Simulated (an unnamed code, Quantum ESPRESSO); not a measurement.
## BN: band edges in two programs

How far can the band-edge numbers of BN be trusted? Compute them twice, with different programs.

Method: DFT LDA, scalar-relativistic, plane waves, PseudoDojo norm-conserving pseudopotentials, in Quantum ESPRESSO 7.5 and the unnamed code.

## 1. The structure

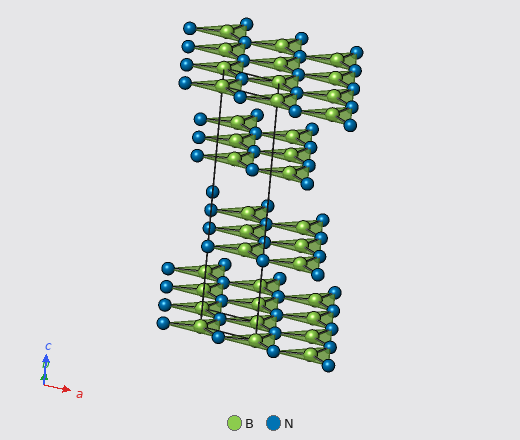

Start, viewed slightly off an axis; boron green, nitrogen blue. 2×3×1 cells are drawn. This picture shows the conventional cell, with its axes. Bonds to atoms that aren't drawn are left out. Some periodic images of atoms are drawn too.

## 2. Ground state, Quantum ESPRESSO

The self-consistent density of the unstrained cell, on which its band runs build.

scf.in reads:

```
&control
   calculation = 'scf'
   prefix = 'x'
   outdir = './tmp'
   pseudo_dir = './pseudo'
   tprnfor = .true.
   tstress = .true.
/
&system
   ibrav = 0
   nat = 2
   ntyp = 2
   ecutwfc = 84.0
   occupations = 'fixed'
   nbnd = 6
/
&electrons
   conv_thr = 1.0d-12
   mixing_beta = 0.7
   electron_maxstep = 100
/
ATOMIC_SPECIES
 B      10.8100  B.upf
 N      14.0070  N.upf
CELL_PARAMETERS angstrom
     1.244359068    0.718431043    3.221453059
    -1.244359068    0.718431043    3.221453059
     0.000000000   -1.436862085    3.221453059
ATOMIC_POSITIONS crystal
 B      0.000260994   0.000260994   0.000260994
 N      0.667306006   0.667306006   0.667306006
K_POINTS automatic
 9 9 9 0 0 0
```

On the command line:

```
$ OMP_NUM_THREADS=1 mpirun -n 4 pw.x -nk 4 -in scf.in > scf.out
```

What it wrote:

```text
Program PWSCF v.7.5

     This program is part of the open-source Quantum ESPRESSO suite
     for quantum simulation of materials; please cite
         "P. Giannozzi et al., J. Phys.:Condens. Matter 21 395502 (2009);
         "P. Giannozzi et al., J. Phys.:Condens. Matter 29 465901 (2017);
         "P. Giannozzi et al., J. Chem. Phys. 152 154105 (2020);
     in publications or presentations arising from this work. More details at

     Message from routine setup:
     using ibrav=0 with symmetry is DISCOURAGED, use correct ibrav instead

     G-vector sticks info
     --------------------
     sticks:   dense  smooth     PW     G-vecs:    dense   smooth      PW
     Sum         785     785    259                12167    12167    2307

     Using Slab Decomposition

     bravais-lattice index     =            0
     lattice parameter (alat)  =       6.6658  a.u.
     unit-cell volume          =     116.6086 (a.u.)^3
     number of atoms/cell      =            2
     number of atomic types    =            2
     number of electrons       =         8.00
     number of Kohn-Sham states=            6
     kinetic-energy cutoff     =      84.0000  Ry
     charge density cutoff     =     336.0000  Ry
     scf convergence threshold =      1.0E-12
     mixing beta               =       0.7000
     number of iterations used =            8  plain     mixing
     Exchange-correlation= SLA  PW   NOGX NOGC
                           (   1   4   0   0   0   0   0)

     celldm(1)=   6.665761  celldm(2)=   0.000000  celldm(3)=   0.000000
     celldm(4)=   0.000000  celldm(5)=   0.000000  celldm(6)=   0.000000

     crystal axes: (cart. coord. in units of alat)
               a(1) = (   0.352773   0.203673   0.913274 )
               a(2) = (  -0.352773   0.203673   0.913274 )
               a(3) = (   0.000000  -0.407347   0.913274 )

     reciprocal axes: (cart. coord. in units 2 pi/alat)
               b(1) = (  1.417344  0.818304  0.364987 )
               b(2) = ( -1.417344  0.818304  0.364987 )
               b(3) = (  0.000000 -1.636608  0.364987 )

     PseudoPot. # 1 for B  read from file:
     ./pseudo/B.upf
     Pseudo is Norm-conserving + core correction, Zval =  3.0
     Using radial grid of 1498 points,  4 beta functions with:
                l(1) =   0
                l(2) =   0
                l(3) =   1
                l(4) =   1

     PseudoPot. # 2 for N  read from file:
     ./pseudo/N.upf
     Pseudo is Norm-conserving + core correction, Zval =  5.0
     Using radial grid of 1058 points,  4 beta functions with:
                l(1) =   0
                l(2) =   0
                l(3) =   1
                l(4) =   1

     atomic species   valence    mass     pseudopotential
     B                 3.00    10.81000     B ( 1.00)
     N                 5.00    14.00700     N ( 1.00)

      6 Sym. Ops. (no inversion) found

   Cartesian axes

     site n.     atom                  positions (alat units)
         1        B      tau(   1) = (   0.0000000   0.0000000   0.0007151  )
         2        N      tau(   2) = (  -0.0000000   0.0000000   1.8282989  )

     number of k points=    85
                       cart. coord. in units 2pi/alat
        k(    1) = (   0.0000000   0.0000000   0.0000000), wk =   0.0027435
        k(    2) = (   0.0000000  -0.1818453   0.0405542), wk =   0.0164609
        k(    3) = (   0.0000000  -0.3636906   0.0811083), wk =   0.0164609
        k(    4) = (   0.0000000  -0.5455359   0.1216625), wk =   0.0164609
        k(    5) = (   0.0000000  -0.7273811   0.1622166), wk =   0.0164609
        k(    6) = (  -0.1574826  -0.0909226   0.0811083), wk =   0.0164609
        k(    7) = (  -0.1574826  -0.2727679   0.1216625), wk =   0.0329218
        k(    8) = (  -0.1574826  -0.4546132   0.1622166), wk =   0.0329218
        k(    9) = (  -0.1574826  -0.6364585   0.2027708), wk =   0.0329218
        k(   10) = (  -0.1574826   0.8183038  -0.1216625), wk =   0.0329218
        k(   11) = (  -0.1574826   0.6364585  -0.0811083), wk =   0.0329218
        k(   12) = (  -0.1574826   0.4546132  -0.0405542), wk =   0.0329218
        k(   13) = (  -0.1574826   0.2727679  -0.0000000), wk =   0.0164609
        k(   14) = (  -0.3149653  -0.1818453   0.1622166), wk =   0.0164609
        k(   15) = (  -0.3149653  -0.3636906   0.2027708), wk =   0.0329218
        k(   16) = (  -0.3149653  -0.5455359   0.2433249), wk =   0.0329218
[...]
k(   78) = (   0.0000000   1.2729170   0.0811083), wk =   0.0164609
        k(   79) = (   0.0000000   1.0910717   0.1216625), wk =   0.0164609
        k(   80) = (  -0.1574826  -0.0909226   0.4460957), wk =   0.0164609
        k(   81) = (  -0.1574826   1.3638396   0.1216625), wk =   0.0329218
        k(   82) = (  -0.1574826   1.1819944   0.1622166), wk =   0.0329218
        k(   83) = (   1.1023785   0.6364585  -0.2027708), wk =   0.0164609
        k(   84) = (  -0.0000000  -0.0000000   0.4866498), wk =   0.0054870
        k(   85) = (  -0.0000000   1.4547623   0.1622166), wk =   0.0164609

     Dense  grid:    12167 G-vectors     FFT dimensions: (  40,  40,  40)

     Initial potential from superposition of free atoms

     starting charge       7.9998, renormalised to       8.0000
     Starting wfcs are    8 randomized atomic wfcs

     per-process dynamical memory:    16.4 Mb

     Self-consistent Calculation

     iteration #  1     ecut=    84.00 Ry     beta= 0.70
     Davidson diagonalization with overlap
     ethr =  1.00E-02,  avg # of iterations =  3.4

     total energy              =     -26.71500265 Ry
     estimated scf accuracy    <       0.38339675 Ry

     iteration #  2     ecut=    84.00 Ry     beta= 0.70
     Davidson diagonalization with overlap
     ethr =  4.79E-03,  avg # of iterations =  2.0

     total energy              =     -26.81337659 Ry
     estimated scf accuracy    <       0.16292140 Ry

     iteration #  3     ecut=    84.00 Ry     beta= 0.70
     Davidson diagonalization with overlap
     ethr =  2.04E-03,  avg # of iterations =  1.4

     total energy              =     -26.84103129 Ry
     estimated scf accuracy    <       0.00185641 Ry

     iteration #  4     ecut=    84.00 Ry     beta= 0.70
     Davidson diagonalization with overlap
     ethr =  2.32E-05,  avg # of iterations =  7.0

     total energy              =     -26.84273473 Ry
     estimated scf accuracy    <       0.00130324 Ry

     iteration #  5     ecut=    84.00 Ry     beta= 0.70
     Davidson diagonalization with overlap
     ethr =  1.63E-05,  avg # of iterations =  1.8

     total energy              =     -26.84294919 Ry
[...]
k =-0.1575 0.8183-0.1217 (  1520 PWs)   bands (ev):

    -9.4045  -3.9900   0.0986   4.4376  10.1092  15.8361

          k =-0.1575 0.6365-0.0811 (  1520 PWs)   bands (ev):

   -10.0763  -2.9664   0.3615   3.9397  11.0929  14.5981

          k =-0.1575 0.4546-0.0406 (  1521 PWs)   bands (ev):

   -11.2143  -0.8693   1.1275   2.7502  12.5718  13.5202

          k =-0.1575 0.2728-0.0000 (  1507 PWs)   bands (ev):

   -12.1231   1.2285   1.7151   2.2571  11.2438  15.6794

          k =-0.3150-0.1818 0.1622 (  1508 PWs)   bands (ev):

   -11.8241   0.4565   1.4524   2.1465  12.2928  15.0606

          k =-0.3150-0.3637 0.2028 (  1506 PWs)   bands (ev):

   -11.1281  -0.8258   1.0786   2.0504  12.4778  14.7754

          k =-0.3150-0.5455 0.2433 (  1519 PWs)   bands (ev):

   -10.1264  -2.1906  -0.3785   3.1243  11.2666  16.1932

          k =-0.3150 0.9092-0.0811 (  1523 PWs)   bands (ev):

[...]
k =-0.3150 0.7274-0.0406 (  1517 PWs)   bands (ev):

[...]
k =-0.3150 0.5455-0.0000 (  1517 PWs)   bands (ev):

[...]
k =-0.4724-0.2728 0.2433 (  1515 PWs)   bands (ev):

[...]
k =-0.4724-0.4546 0.2839 (  1516 PWs)   bands (ev):

[...]
k =-0.4724 1.0001-0.0406 (  1516 PWs)   bands (ev):

[...]
k =-0.4724 0.8183-0.0000 (  1519 PWs)   bands (ev):

[...]
k =-0.6299-0.3637 0.3244 (  1519 PWs)   bands (ev):

[...]
k =-0.6299 1.0911-0.0000 (  1512 PWs)   bands (ev):

[...]
k =-0.0000-0.0000 0.1217 (  1502 PWs)   bands (ev):

[...]
k =-0.0000-0.1818 0.1622 (  1501 PWs)   bands (ev):

[...]
k =-0.0000-0.3637 0.2028 (  1516 PWs)   bands (ev):

[...]
k =-0.0000-0.5455 0.2433 (  1524 PWs)   bands (ev):

[...]
k =-0.0000 0.9092-0.0811 (  1529 PWs)   bands (ev):

[...]
k =-0.0000 0.7274-0.0406 (  1520 PWs)   bands (ev):

[...]
k =-0.0000 0.5455-0.0000 (  1519 PWs)   bands (ev):

[...]
k =-0.0000 0.3637 0.0406 (  1514 PWs)   bands (ev):

[...]
k =-0.1575-0.0909 0.2028 (  1507 PWs)   bands (ev):

[...]
k =-0.1575-0.2728 0.2433 (  1510 PWs)   bands (ev):

[...]
k =-0.1575 1.0001-0.0406 (  1520 PWs)   bands (ev):

[...]
k =-0.1575 0.8183-0.0000 (  1520 PWs)   bands (ev):

[...]
k =-0.1575 0.6365 0.0406 (  1518 PWs)   bands (ev):

[...]
k =-0.1575 0.4546 0.0811 (  1516 PWs)   bands (ev):

[...]
k =-0.3150 1.0911-0.0000 (  1520 PWs)   bands (ev):

[...]
k =-0.3150 0.9092 0.0406 (  1519 PWs)   bands (ev):

[...]
k =-0.3150 0.7274 0.0811 (  1514 PWs)   bands (ev):

[...]
k =-0.3150 0.5455 0.1217 (  1519 PWs)   bands (ev):

[...]
k =-0.4724 1.1820 0.0406 (  1516 PWs)   bands (ev):

[...]
k =-0.4724 1.0001 0.0811 (  1514 PWs)   bands (ev):

[...]
k =-0.4724 0.8183 0.1217 (  1523 PWs)   bands (ev):

[...]
k =-0.4724 0.6365 0.1622 (  1516 PWs)   bands (ev):

[...]
k = 0.7874 0.4546-0.2839 (  1515 PWs)   bands (ev):

[...]
k = 0.7874 0.2728-0.2433 (  1520 PWs)   bands (ev):

[...]
k = 0.7874 0.0909-0.2028 (  1522 PWs)   bands (ev):

[...]
k = 0.6299 0.3637-0.2028 (  1514 PWs)   bands (ev):

[...]
k = 0.6299 0.1818-0.1622 (  1523 PWs)   bands (ev):

[...]
k = 0.4724 0.2728-0.1217 (  1520 PWs)   bands (ev):

[...]
k =-0.0000-0.0000 0.2433 (  1494 PWs)   bands (ev):

[...]
k =-0.0000-0.1818 0.2839 (  1505 PWs)   bands (ev):

[...]
k =-0.0000-0.3637 0.3244 (  1520 PWs)   bands (ev):

[...]
k =-0.0000 1.0911-0.0000 (  1526 PWs)   bands (ev):

[...]
k =-0.0000 0.9092 0.0406 (  1519 PWs)   bands (ev):

[...]
k =-0.0000 0.7274 0.0811 (  1517 PWs)   bands (ev):

[...]
k =-0.1575-0.0909 0.3244 (  1512 PWs)   bands (ev):

[...]
k =-0.1575-0.2728 0.3650 (  1510 PWs)   bands (ev):

[...]
k =-0.1575 1.1820 0.0406 (  1518 PWs)   bands (ev):

[...]
k =-0.1575 1.0001 0.0811 (  1515 PWs)   bands (ev):

[...]
k =-0.1575 0.8183 0.1217 (  1525 PWs)   bands (ev):

[...]
k =-0.3150-0.1818 0.4055 (  1521 PWs)   bands (ev):

[...]
k =-0.3150 1.2729 0.0811 (  1511 PWs)   bands (ev):

[...]
k =-0.3150 1.0911 0.1217 (  1518 PWs)   bands (ev):

[...]
k =-0.3150 0.9092 0.1622 (  1518 PWs)   bands (ev):

[...]
k = 0.9449 0.5455-0.2433 (  1509 PWs)   bands (ev):

[...]
k = 0.9449 0.3637-0.2028 (  1517 PWs)   bands (ev):

[...]
k = 0.7874 0.4546-0.1622 (  1519 PWs)   bands (ev):

[...]
k = 0.0000-0.0000 0.3650 (  1506 PWs)   bands (ev):

[...]
k = 0.0000-0.1818 0.4055 (  1499 PWs)   bands (ev):

[...]
k = 0.0000 1.2729 0.0811 (  1516 PWs)   bands (ev):

[...]
k = 0.0000 1.0911 0.1217 (  1523 PWs)   bands (ev):

[...]
k =-0.1575-0.0909 0.4461 (  1505 PWs)   bands (ev):

[...]
k =-0.1575 1.3638 0.1217 (  1515 PWs)   bands (ev):

   -11.7788  -0.5963   1.2294   2.2195  14.3768  16.6367

          k =-0.1575 1.1820 0.1622 (  1510 PWs)   bands (ev):

   -10.9109  -0.8682   0.6481   1.0783  12.9710  16.5966

          k = 1.1024 0.6365-0.2028 (  1515 PWs)   bands (ev):

   -11.5469  -0.3181   0.4396   2.1373  14.0051  15.8802

          k =-0.0000-0.0000 0.4866 (  1503 PWs)   bands (ev):

   -12.4731  -1.6053   3.5588   3.5588  15.0987  16.5826

          k =-0.0000 1.4548 0.1622 (  1507 PWs)   bands (ev):

   -12.2269  -1.3187   2.6130   3.1061  15.0299  16.3476

     highest occupied, lowest unoccupied level (ev):     4.8359    9.0287

!    total energy              =     -26.84296875 Ry
     estimated scf accuracy    <          1.4E-14 Ry

     The total energy is the sum of the following terms:
     one-electron contribution =      -6.93219718 Ry
     hartree contribution      =       7.72321320 Ry
     xc contribution           =      -8.63358354 Ry
     ewald contribution        =     -19.00040123 Ry

     convergence has been achieved in  15 iterations

     Forces acting on atoms (cartesian axes, Ry/au):

     atom    1 type  1   force =    -0.00000000    0.00000000   -0.00001690
     atom    2 type  2   force =     0.00000000   -0.00000000    0.00001690

     Total force =     0.000024     Total SCF correction =     0.000000

     Computing stress (Cartesian axis) and pressure

          total   stress  (Ry/bohr**3)                   (kbar)     P=       -0.10
  -0.00000062  -0.00000000   0.00000000           -0.09       -0.00        0.00
   0.00000000  -0.00000062   0.00000000            0.00       -0.09        0.00
   0.00000000   0.00000000  -0.00000078            0.00        0.00       -0.11

     Writing all to output data dir ./tmp/x.save/ :
     XML data file, charge density, pseudopotentials, collected wavefunctions

   JOB DONE.
```

Elapsed: 9.2 s, on 4 MPI ranks of Arm Neoverse V1, shared host; peak memory 0.08 GiB; 36 s of CPU time.

Numbers from this step:

* free energy: -365.2172 eV
* energy per atom: -182.6086 eV
* volume per atom: 8.640 Å³
* pressure: -0.009667 GPa
* gap on the ground-state mesh: 4.193 eV

At this level the gap is 4.19 eV on the k-mesh of the self-consistent run, which can miss the band edges.

(Continued in part 2 of 4.)

[Launcher and loader lines and one remark on files are left out of these logs.]

[Logs are printed without paths, hosts, clocks, repeated set-up lines and the standing remarks that a program may print on its own settings, such as how far it seeks lower states.]

[Hosts, paths, dates, database ids (printed as entryN), source tags and the programs' standing remarks are cut or masked in the printed files.]
